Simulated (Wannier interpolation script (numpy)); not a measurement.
# The intrinsic anomalous Hall effect of Co

Cobalt (Co), hexagonal, space group P6₃/mmc (No. 194), with a = 2.507 Å and c = 4.070 Å. The ferromagnetic state has a spin moment of 3.29 μB a primitive cell. Bands with spin–orbit coupling from PBEsol in the unnamed code were turned into Wannier functions on 6 × 6 × 4 k-points and interpolated to 108 × 108 × 72 for the sum, with Fermi occupations at 300 K. Moments lie along the c axis. Positive values count along the magnetisation (the majority spins point the other way).

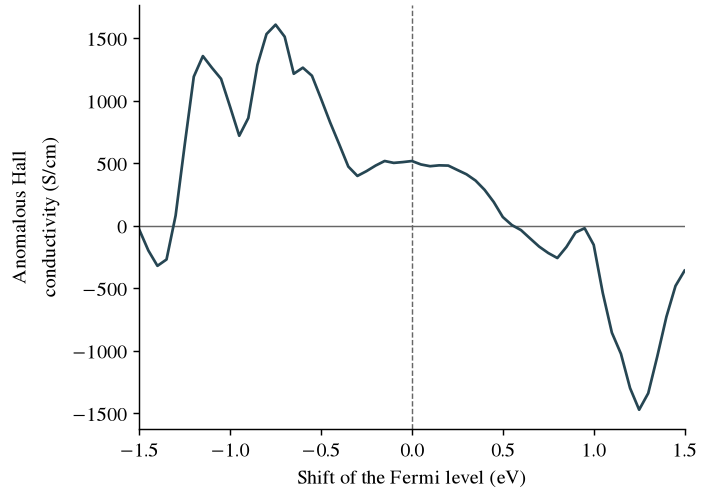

The anomalous Hall conductivity of the neutral crystal, at zero shift, is 519 S/cm. Within 0.1 eV to either side it stays between 478 and 519 S/cm. The curve crosses zero at about −1.30 and +0.55 eV. The curve lies farthest from zero at −0.75 eV, with 1610 S/cm. Other potentials or Wannier functions can move such values by a tenth or more. Small kinks in the curve can come from the finite mesh. About 480 S/cm is measured for hexagonal cobalt, as quoted by X. Wang and co-workers, arXiv:0708.0858 (2007), who compute 477 S/cm. The value here has the right sign and lies within a fifth of the measured one. Moving along the axis means filling or emptying the same bands, so it only hints at what an alloy would do. What impurities add to the effect isn't part of this sum.

The run (Wannier interpolation script, sums over meshes up to 108×108×72, PBEsol, spin-orbit, Co, 2 atoms, k-mesh 6×6×4, cutoff 1040 eV) took 2.5 min on 4 threads of Arm Neoverse V2, shared host. The earlier runs whose files it reads are not counted.
